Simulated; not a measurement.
Single-point calculation, with input and output: Zr$_{7}$RuSi$_{8}$

System: Zr$_{7}$RuSi$_{8}$ (defect cell, 16 atoms in the cell).
Method: DFT, PBE, plane waves, PAW, no spin polarisation.

The structure derives from an entry of the Crystallography Open Database. Some settings of this run were made unusual or wrong on purpose. Figures and captions count atoms from 1; the log counts them from 0 in places.

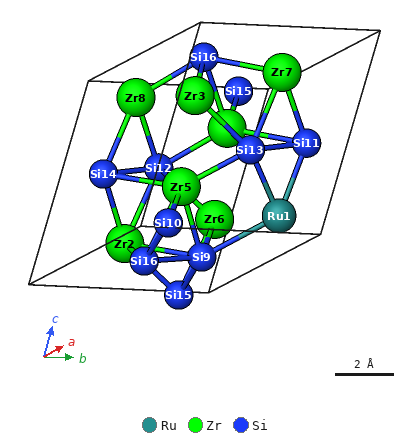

*The input geometry (ball-and-stick view of the cell of the calculation, seen at an oblique angle; atoms are numbered from 1 in the order of the input).*

### What the run reported

```tsv
quantity	value
outcome	converged
electrons treated	132
free energy	−40273.5976 eV
Fermi energy	13.444 eV
gap on the k-point mesh	none (metallic)
largest force (length of the vector)	0.348 eV/Å
hardware	4 threads of Intel Xeon @ 2.70GHz, 189 GiB of memory available, shared host
wall time	61 s (CPU time 4 min)
peak memory	2.2 GiB
```

### What went wrong

A setting was made wrong on purpose: a smearing of electronvolts (`scf.occupations`). So wide a smearing fills empty bands and washes out gaps and moments. The program still converged, but the numbers can't be taken as results for the intended system.

### Input
```yaml
crystal:
  lattice:
    - [-1.8857684256, -4.9807332473, 3.770094594]
    - [-1.8857684256, -4.9807332473, -3.770094594]
    - [5.6573052767, -4.9807332473, 0.0]
  atoms:
    - { symbol: Ru, position: [0.6660363637, 0.9160363637, 0.1841546421] }
    - { symbol: Zr, position: [0.1389566059, 0.3889566059, 0.1776734961] }
    - { symbol: Zr, position: [0.8938093612, 0.1438093612, 0.6770053401] }
    - { symbol: Zr, position: [0.3862842663, 0.6362842663, 0.6818617701] }
    - { symbol: Zr, position: [0.6055971361, 0.3646932599, 0.3218176528] }
    - { symbol: Zr, position: [0.1146932599, 0.8555971361, 0.3218176528] }
    - { symbol: Zr, position: [0.8528570515, 0.6049450703, 0.820829174] }
    - { symbol: Zr, position: [0.3549450703, 0.1028570515, 0.820829174] }
    - { symbol: Si, position: [0.4307190695, 0.6807190695, 0.0395841971] }
    - { symbol: Si, position: [0.9315435711, 0.1815435711, 0.0434713189] }
    - { symbol: Si, position: [0.6885669032, 0.9385669032, 0.5345070528] }
    - { symbol: Si, position: [0.1812435429, 0.4312435429, 0.5383507954] }
    - { symbol: Si, position: [0.8125611892, 0.5768007549, 0.4518878449] }
    - { symbol: Si, position: [0.3268007549, 0.0625611892, 0.4518878449] }
    - { symbol: Si, position: [0.0526622715, 0.8127235829, 0.9671610221] }
    - { symbol: Si, position: [0.5627235829, 0.3026622715, 0.9671610221] }
basis:
  ecutwfc: 420
  xc_grid: 2
kpoints:
  mp_grid: { grid: [7, 7, 6], shift: [0.0, 0.0, 0.5] }
hamiltonian:
  xc: pbe
scf:
  occupations: { method: gaussian, width: 2.0 }
  max_iter: 60
output:
  forces: true
  eigenvalues: true
```

Run as:
```bash
dft run input.yaml --threads 4 --pin off --max-ram 10240MiB --backend cpu --events-out ev --progress --plain --runs-dir out
```

### The program's output
```
band count auto-derived: 106 (N_el = 132.0; filled up to band 66; 82 by the electrons, moments and atoms)
Engine: dft, x86_64-unknown-linux-gnu
Pseudopotentials: kind: paw
Pseudopotential: Ru, paw, valence charge 16, recommended cutoff 420 eV (normal), Ru.paw
Pseudopotential: Zr, paw, valence charge 12, recommended cutoff 420 eV (normal), Zr.paw
Pseudopotential: Si, paw, valence charge 4, recommended cutoff 420 eV (normal), Si.paw
Functional definition: PBE
  parameter kappa = 0.804
  parameter beta = 0.06672455060314922
  exchange = pbe_x(kappa = kappa, mu = beta*pi^2/3)
  correlation = pbe_c(beta = beta)
Crystal: 16 atoms, lattice volume = 283.285 Å³
Basis set: ecut = 420 eV, 5523 PW (Γ), exchange–correlation on 90×90×108 points (8 copies of the dense FFT grid, shifted against one another)
Bands: 106, of which v1, the nominal top of the filled ones, is band 66 counted from 1 (65 counted from 0)
Symmetry: 2 space group operations
Space group: Cm (ITA 8), of the structure as read, at distance tolerance 6.6e-5 Å
k-points: 84 of 294 (time reversal used)
Non-local potential: Ru, projectors of the file, l = 0: 3, l = 1: 2, l = 2: 2, l = 3: 1
Non-local potential: Zr, projectors of the file, l = 0: 3, l = 1: 2, l = 2: 2, l = 3: 2
Non-local potential: Si, projectors of the file, l = 0: 2, l = 1: 2, l = 2: 2
PAW form: soft (Blöchl's): semilocal exchange-correlation on the pseudo side does not see the compensation charge
PAW one-centre angular grid: Ru, 590 points (default); XC on 64 Gauss nodes
PAW one-centre angular grid: Zr, 590 points (default); XC on 64 Gauss nodes
PAW one-centre angular grid: Si, 110 points (default); XC on 64 Gauss nodes
Initial density: superposition of atomic densities (neutral atoms: chi_scale 0, normalization atom), corrected by the library's trained network
Initial wavefunctions: pseudopotential atomic-orbital guess
Functional: x = pbe(κ = 0.804, μ = 0.2195149727645171), c = pbe(β = 0.06672455060314922)
SCF iter   1: F=—  HF=-40273.682767 eV  |F-HF|=—  |Δ(HF+E_count)|=         —  Δρ=1.02e-2  dr2=5.03e-1  ethr=1.77e-3  ⟨swp⟩=5.7  Hψ=36897  notcnv=0
preconditioner: auto → Kerker (q_TF=auto, 2.402 Å⁻¹)  [metal: Δε(μ)=0.001 eV  Ē_g=7.502 eV  σ=2.000 eV  W_gap=0.00  n_scr=60 (ndim 8)  ℏωp=18.2 eV  f_vac=0.000  D(μ)=9.72/eV (n_scr^D=72)]
SCF iter   2: F=—  HF=-40273.628241 eV  |F-HF|=—  |Δ(HF+E_count)|=   5.45e-2  Δρ=5.89e-3  dr2=1.77e-1  ethr=3.81e-4  ⟨swp⟩=1.0  Hψ=10248  notcnv=0
SCF iter   3: F=—  HF=-40273.597899 eV  |F-HF|=—  |Δ(HF+E_count)|=   3.03e-2  Δρ=7.72e-4  dr2=1.71e-3  ethr=1.34e-4  ⟨swp⟩=2.6  Hψ=11146  notcnv=0
SCF iter   4: F=—  HF=-40273.597643 eV  |F-HF|=—  |Δ(HF+E_count)|=   2.56e-4  Δρ=1.78e-4  dr2=1.31e-4  ethr=1.30e-6  ⟨swp⟩=2.3  Hψ=14541  notcnv=0
SCF iter   5: F=—  HF=-40273.597632 eV  |F-HF|=—  |Δ(HF+E_count)|=   1.10e-5  Δρ=4.05e-5  dr2=7.07e-6  ethr=9.96e-8  ⟨swp⟩=2.6  Hψ=15266  notcnv=0
SCF iter   6: F=—  HF=-40273.597648 eV  |F-HF|=—  |Δ(HF+E_count)|=   1.60e-5  Δρ=8.95e-6  dr2=3.27e-7  ethr=5.36e-9  ⟨swp⟩=2.3  Hψ=14389  notcnv=0
SCF iter   7: F=-40273.597648 eV  HF=-40273.597648 eV  |F-HF|=6.88e-9  |Δ(HF+E_count)|=   1.84e-8  Δρ=1.81e-6  dr2=1.48e-8  ethr=7.58e-11  ⟨swp⟩=8.2  Hψ=33764  notcnv=0
SCF 1 converged in 7 iterations: F = -40273.597648 eV  dr2 = 1.48e-8
  greatest PAW one-centre occupation: 0.998 electrons in one spin orbital (limit 2), on the Ru atom at site 0 (counted from 0), in its partial waves of l = 0
SCF converged after 7 iterations
Free energy (F): -40273.597648 eV
Harris-Foulkes:  -40273.597648 eV  (|F-HF|=6.88e-9)
Internal energy: -40254.476612 eV  (E = F + TS)
E sigma→0 (E₀):  -40264.037130 eV
Entropy (-TS):   -19.121036 eV (-1195.065 meV/atom)
Fermi energy:    13.444274 eV
--- Per-component energies (eV) ---
  E_band       = -688.634052
  E_kinetic    = 3199.135787
  E_local      = -6852.641918  (includes V_loc(G=0)·N_el)
  E_nonlocal   = 1112.395304
  E_hartree    = 2312.390311
  E_xc         = -1775.570071
  E_vxc        = -1965.980651  (∫ρ·V_xc dr)
  E_paw        = -28243.079265  (= ΣΔE_a)
  E_vpaw       = -806.323557  (= ΣTr[D̂ρ^β])
  E_aug_tail   = 0.000051  (compensation charges beyond the density's cutoff)
  E_ewald      = -10007.106810
  E_smearing   = -19.121036  (= −TS)
  E_closure    = 0.000000  (closes the sum)
  Σ components = -40273.597648   (vs F -40273.597648, Δ=0.00e0)
--- Forces (eV/Å), atoms counted from 1 ---
  atom   1  Ru     0.12849259     0.15786937    -0.00000000
  atom   2  Zr     0.02127789    -0.19918064     0.00000000
  atom   3  Zr    -0.12952723    -0.03560135     0.00000000
  atom   4  Zr    -0.02168344    -0.34742113     0.00000000
  atom   5  Zr    -0.08699494     0.16765919    -0.04277182
  atom   6  Zr    -0.08699494     0.16765919     0.04277182
  atom   7  Zr     0.11559795     0.01791264    -0.16891453
  atom   8  Zr     0.11559795     0.01791264     0.16891453
  atom   9  Si    -0.09530264    -0.16103056     0.00000000
  atom  10  Si    -0.02440810     0.25535891    -0.00000000
  atom  11  Si     0.05329080     0.21558319    -0.00000000
  atom  12  Si    -0.00098972     0.18133910    -0.00000000
  atom  13  Si    -0.01883788    -0.07319027    -0.15318870
  atom  14  Si    -0.01883788    -0.07319027     0.15318870
  atom  15  Si     0.02465672    -0.14580311    -0.13345097
  atom  16  Si     0.02465672    -0.14580311     0.13345097
  max |Σ_I F_I| component: 7.38e-5 eV/Å
--- Band table (eV; the first three rows and the last of 84) ---
  k-point 0: bands = ["-59.2138", "-35.1792", "-35.1492", "-35.1434", "-35.1319", "-35.1189", "-35.1144", "-35.0595", "-29.2883", "-29.2438", "-29.1791", "-13.4599", "-13.4536", "-13.4500", "-13.4220", "-13.4082", "-13.3606", "-13.3523", "-13.2903", "-13.2734", "-13.2656", "-13.2474", "-13.2429", "-13.1900", "-13.1861", "-13.1638", "-13.1254", "-13.1060", "-13.1004", "-13.0717", "-13.0715", "-13.0387", "2.0960", "3.3141", "4.9155", "4.9652", "5.0090", "5.0335", "6.5101", "7.3318", "8.5720", "8.7694", "8.8011", "9.0296", "9.0337", "9.5067", "9.7334", "9.8619", "10.3863", "10.4790", "10.4833", "10.7168", "10.7587", "10.8818", "10.9212", "11.0820", "11.6471", "11.7183", "11.8846", "12.1493", "12.2781", "12.3377", "12.6858", "13.0227", "13.2015", "13.2858", "13.3862", "13.8106", "13.9561", "14.2266", "14.2640", "14.2960", "14.5657", "14.9229", "15.1380", "15.3850", "15.6498", "15.8368", "15.8541", "16.1644", "16.3006", "16.5498", "16.5590", "16.6918", "16.8579", "16.8942", "16.9441", "17.2261", "17.3170", "17.5058", "17.5441", "17.6753", "18.1639", "18.2850", "18.4682", "18.4866", "18.7905", "19.1189", "19.1894", "19.4021", "19.5759", "19.6848", "19.9630", "20.3239", "20.4421", "20.5846"]
  k-point 1: bands = ["-59.2138", "-35.1784", "-35.1493", "-35.1435", "-35.1340", "-35.1175", "-35.1143", "-35.0594", "-29.2883", "-29.2438", "-29.1791", "-13.4675", "-13.4614", "-13.4446", "-13.4161", "-13.3941", "-13.3709", "-13.3478", "-13.2873", "-13.2801", "-13.2706", "-13.2426", "-13.2229", "-13.1943", "-13.1911", "-13.1721", "-13.1259", "-13.1147", "-13.1068", "-13.0682", "-13.0651", "-13.0362", "2.2372", "3.1279", "4.9121", "4.9441", "5.0027", "5.0029", "6.6263", "7.2692", "8.4412", "8.6349", "8.6879", "9.2179", "9.2774", "9.3450", "9.8277", "9.9328", "10.3559", "10.3741", "10.6664", "10.6684", "10.7926", "11.0234", "11.0412", "11.2841", "11.5948", "11.6137", "11.9923", "12.0414", "12.3672", "12.4566", "12.6891", "12.9502", "13.1466", "13.3606", "13.3792", "13.5915", "13.6257", "13.8710", "14.1652", "14.3679", "14.7546", "15.1641", "15.4036", "15.4724", "15.5879", "15.5932", "15.8451", "16.1206", "16.3666", "16.4781", "16.6397", "16.6637", "16.7024", "16.7986", "17.1131", "17.2614", "17.3316", "17.6322", "17.6626", "17.8024", "18.1106", "18.2615", "18.3574", "18.4194", "18.8355", "18.9017", "18.9158", "19.2515", "19.2658", "19.8128", "19.9132", "20.3269", "20.3980", "20.5421"]
  k-point 2: bands = ["-59.2138", "-35.1776", "-35.1494", "-35.1436", "-35.1359", "-35.1163", "-35.1141", "-35.0594", "-29.2883", "-29.2439", "-29.1791", "-13.4741", "-13.4683", "-13.4386", "-13.4116", "-13.3814", "-13.3762", "-13.3382", "-13.3036", "-13.2790", "-13.2650", "-13.2415", "-13.2065", "-13.2022", "-13.1957", "-13.1769", "-13.1302", "-13.1224", "-13.1087", "-13.0665", "-13.0599", "-13.0340", "2.4884", "2.8327", "4.9140", "4.9252", "4.9672", "4.9944", "6.8208", "7.1143", "8.4920", "8.5648", "8.6237", "8.8269", "9.4487", "9.5063", "9.9367", "10.2033", "10.2139", "10.4451", "10.5501", "10.7700", "11.0319", "11.1431", "11.2065", "11.3118", "11.4760", "11.5563", "11.7940", "12.1754", "12.4154", "12.5016", "12.6436", "12.7549", "13.0599", "13.2132", "13.3696", "13.5647", "13.6508", "13.9974", "14.2411", "14.4958", "14.6588", "14.9522", "15.2092", "15.4392", "15.4932", "15.6913", "16.0067", "16.0080", "16.2753", "16.5055", "16.5691", "16.6738", "16.7989", "16.9277", "17.0924", "17.3326", "17.4416", "17.5853", "17.6773", "17.9221", "18.0356", "18.2303", "18.2792", "18.4253", "18.7037", "19.1137", "19.1390", "19.1868", "19.3455", "19.4606", "19.7243", "19.8766", "20.1452", "20.2055"]
  k-point 83: bands = ["-59.2138", "-35.1577", "-35.1553", "-35.1507", "-35.1385", "-35.1164", "-35.1147", "-35.0634", "-29.2883", "-29.2438", "-29.1790", "-13.4321", "-13.4128", "-13.3960", "-13.3812", "-13.3449", "-13.3216", "-13.2933", "-13.2877", "-13.2710", "-13.2546", "-13.2433", "-13.2291", "-13.2136", "-13.2020", "-13.1952", "-13.1818", "-13.1620", "-13.1431", "-13.1293", "-13.1163", "-13.0872", "2.6866", "3.3513", "4.1761", "4.3329", "5.2911", "5.3551", "5.8352", "7.2979", "8.5372", "9.2110", "9.3690", "9.5156", "9.7042", "9.7832", "9.9111", "10.0221", "10.1099", "10.2178", "10.3258", "10.4778", "10.6106", "10.7219", "10.8979", "11.0980", "11.2620", "11.5033", "11.6745", "11.8405", "11.9248", "12.0040", "12.7798", "12.9835", "13.2475", "13.5023", "13.6462", "13.9392", "14.2268", "14.4683", "14.8706", "14.9863", "15.1443", "15.3258", "15.6598", "15.8053", "15.8437", "15.9311", "16.1408", "16.2061", "16.2536", "16.3120", "16.5011", "16.5230", "16.6904", "16.7746", "16.8948", "17.0482", "17.0939", "17.2708", "17.3845", "17.4915", "17.6785", "17.7496", "17.8888", "18.0671", "18.1293", "18.1834", "18.6996", "19.0418", "19.2845", "19.4493", "19.5987", "19.6777", "19.7912", "19.9923"]
```
